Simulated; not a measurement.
**Single-point calculation, with input and output: SiH3O2 (charge +1)**

System: SiH3O2, charge +1.
Method: RKS PBE-D4/def2-TZVPP.

The geometry comes from this level: PBE0-D4/def2-TZVP.

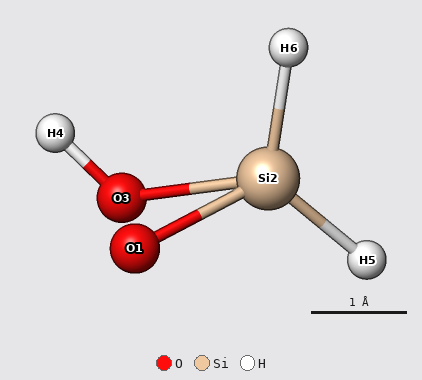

The input geometry (ball-and-stick view, seen at a tilt; atoms are numbered from 1 in the order of the input). Bond lengths as drawn: H–O 0.98 Å, H–Si 1.46 to 1.47 Å and O–Si 1.67 to 1.78 Å.

Summary

- outcome: converged
- total energy: −12003.9097 eV
- mean-field energy: −12003.8466 eV
- dispersion energy: −0.0631 eV
- SCF solution under orbital rotations: stable
- hardware: 2 threads of Arm Neoverse V2, 23 GiB of memory available, shared host
- wall time: 0.95 s (CPU time 1.8 s)
- peak memory: 0.14 GiB

The input
```yaml
crystal:
  periodic: [false, false, false]
  atoms:
    - {symbol: O, position_ang: [0.369626, -1.106720, 0.427285]}
    - {symbol: Si, position_ang: [0.466857, 0.557304, 0.358198]}
    - {symbol: O, position_ang: [-0.416582, -0.552529, -0.720946]}
    - {symbol: H, position_ang: [-1.344968, -0.799423, -0.527486]}
    - {symbol: H, position_ang: [1.622017, 1.137661, -0.329690]}
    - {symbol: H, position_ang: [-0.422812, 1.294611, 1.260722]}
basis:
  gaussian: {orbitals: def2-TZVPP}
total_charge: 1
hamiltonian: {xc: pbe, dispersion: d4}
```

Launched with:
```bash
dft run in.yaml --threads 2 --pin off --events-out ev --progress --plain --max-ram 4352MiB
```

Output
```
Functional definition: PBE
  name "PBE"
  cite "Perdew, Burke & Ernzerhof, Phys. Rev. Lett. 77, 3865 (1996) doi:10.1103/PhysRevLett.77.3865"
  parent pbe
  parameter kappa = 0.804
  parameter beta = 0.06672455060314922
  exchange = pbe_x(kappa = kappa, mu = beta*pi^2/3)
  correlation = pbe_c(beta = beta)
767 factors; their error is unknown
mean field evaluation 1: about -11992.2359 eV, gradient 8.3e1 eV
mean field evaluation 2: about -11914.6319 eV, gradient 2.0e2 eV
mean field evaluation 4: about -12001.8390 eV, gradient 3.5e1 eV
mean field evaluation 8: about -12003.8686 eV, gradient 2.3e-1 eV
mean field evaluation 16: about -12003.8466 eV, gradient 4.5e-5 eV
mean field -12003.84658868 eV, -441.1332256344 hartree, gradient 4.5e-5 eV, S^2 0.000000; 0 other end points of the search recorded, 0 dependent functions left out
reference -12003.84662102 eV, -441.1332268230 hartree; 16, 16 occupied and 130, 130 virtual orbitals, 767 factors
Total energy: -12003.90971537 eV, -441.1355454977 hartree
```
